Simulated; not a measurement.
## CH$_{6}$OSSn: single-point calculation

CH$_{6}$OSSn, multiplicity 9, computed with UKS PBE-QIDH/x2c-TZVPPall.

Some settings of this run were made unusual or wrong on purpose. The geometry comes from this level: PBE0-D4/def2-TZVP. Figures and captions count atoms from 1; the log counts them from 0 in places.

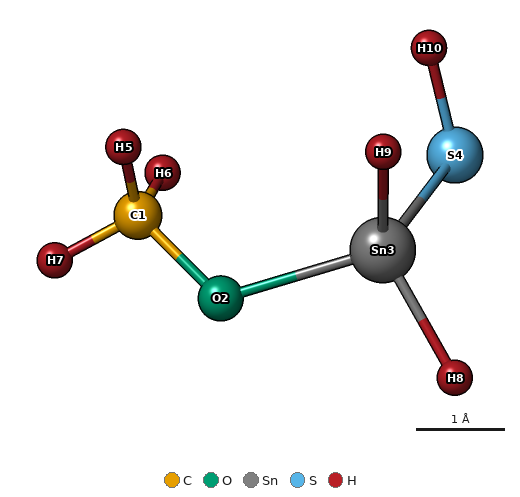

**Figure 1.** The structure (ball-and-stick view, seen at a tilt; atoms are numbered from 1 in the order of the input). Sticks mark near contacts. Bond lengths as drawn: C–H 1.09 to 1.10 Å, C–O 1.40 Å, H–S 1.34 Å, H–Sn 1.69 to 1.71 Å, O–Sn 1.96 Å and S–Sn 2.40 Å.

Input
```yaml
crystal:
  periodic: [false, false, false]
  atoms:
    - {symbol: C, position_ang: [-1.020647, 1.268178, -0.135058]}
    - {symbol: O, position_ang: [-1.242557, -0.084176, 0.173811]}
    - {symbol: Sn, position_ang: [0.286634, -1.273871, 0.481027]}
    - {symbol: S, position_ang: [1.740714, -1.157526, -1.423987]}
    - {symbol: H, position_ang: [-0.524055, 1.809409, 0.683369]}
    - {symbol: H, position_ang: [-0.417830, 1.395163, -1.044114]}
    - {symbol: H, position_ang: [-1.990920, 1.742854, -0.306885]}
    - {symbol: H, position_ang: [-0.412271, -2.814539, 0.583491]}
    - {symbol: H, position_ang: [1.134660, -0.707639, 1.850154]}
    - {symbol: H, position_ang: [2.529473, -0.229053, -0.859009]}
basis:
  gaussian: {orbitals: x2c-TZVPPall}
magnetization: {spin_polarized: true, initial_magnetization: 8}
hamiltonian: {xc: {name: PBE-QIDH}}
output: {forces: true}
```

Command:
```bash
dft run in.yaml --threads 4 --pin off --events-out ev --progress --plain --max-ram 10444MiB
```

Output
```
Functional definition: PBE-QIDH
  name "PBE-QIDH"
  cite "Brémond, Sancho-García, Pérez-Jiménez & Adamo, J. Chem. Phys. 141, 031101 (2014) doi:10.1063/1.4890314"
  cite "Perdew, Burke & Ernzerhof, Phys. Rev. Lett. 77, 3865 (1996) doi:10.1103/PhysRevLett.77.3865"
  parameter a = 3^(-1/3)
  parameter c = 1/3
  exchange = (1 - a)*pbe_x + a*exact_x
  correlation = (1 - c)*pbe_c + c*(mp2_os + mp2_ss)
1672 factors; integrals over basis functions are off by at most 1.0e-3 eV
mean field evaluation 1: about -182048.4310 eV, gradient 2.5e1 eV
mean field evaluation 2: about -182048.4460 eV, gradient 2.5e1 eV
mean field evaluation 4: about -182054.2737 eV, gradient 7.2e0 eV
mean field evaluation 8: about -182056.5566 eV, gradient 9.9e-1 eV
mean field evaluation 16: about -182056.6347 eV, gradient 5.0e-2 eV
mean field evaluation 32: about -182056.6349 eV, gradient 1.3e-3 eV
mean field evaluation 64: about -182056.5272 eV, gradient 1.5e0 eV
mean field -182056.63492626 eV, -6690.4579311206 hartree, gradient 6.5e-6 eV, S^2 20.019429; 6 other end points of the search recorded, 0 dependent functions left out
25 core orbitals not correlated: weight in the atoms' cores, before any rotation towards them, 1.000 or more for the frozen orbitals, at most 0.000 for the correlated occupied ones
reference -182056.63494111 eV, -6690.4579316664 hartree; 22, 14 occupied and 201, 209 virtual orbitals, 1672 factors
second order -26.83193497 eV of doubles, -0.00000000 eV of singles
the calculation of the forces begins
Total energy: -182065.57891943 eV, -6690.7866168073 hartree
Relativity: scalar
Atom 0 at    -1.020647     1.268178    -0.135058 Å, force    -1.546236     0.826642    -0.257226 eV/Å
Atom 1 at    -1.242557    -0.084176     0.173811 Å, force    -4.947019     4.882560    -1.387076 eV/Å
Atom 2 at     0.286634    -1.273871     0.481027 Å, force     1.955286    -1.731093     3.903930 eV/Å
Atom 3 at     1.740714    -1.157526    -1.423987 Å, force     0.085193    -3.551250    -6.475512 eV/Å
Atom 4 at    -0.524055     1.809409     0.683369 Å, force     0.238691    -0.597690    -0.100461 eV/Å
Atom 5 at    -0.417830     1.395163    -1.044114 Å, force     0.252896    -0.438288     0.350855 eV/Å
Atom 6 at    -1.990920     1.742854    -0.306885 Å, force     0.209939    -0.117688     0.061729 eV/Å
Atom 7 at    -0.412271    -2.814539     0.583491 Å, force    -2.426019    -5.076005    -0.611152 eV/Å
Atom 8 at     1.134660    -0.707639     1.850154 Å, force     2.415802     1.892134     2.482589 eV/Å
Atom 9 at     2.529473    -0.229053    -0.859009 Å, force     3.761469     3.910680     2.032325 eV/Å
Dipole moment:    -0.428085     0.742749    -0.459555 e Å
```

What the run reported

- outcome: converged
- total energy: −182065.5789 eV
- mean-field energy: −182056.6349 eV
- ⟨S²⟩: 20.019
- SCF solution under orbital rotations: stable
- largest force (length of the vector): 7.386 eV/Å
- dipole moment: 4.67 D
- hardware: 4 threads of Intel Xeon, 15 GiB of memory available, shared host
- wall time: 55 s (CPU time 3.4 min)
- peak memory: 1.3 GiB

A setting was made wrong on purpose: spin. The program still converged, but the numbers can't be taken as results for the intended system.
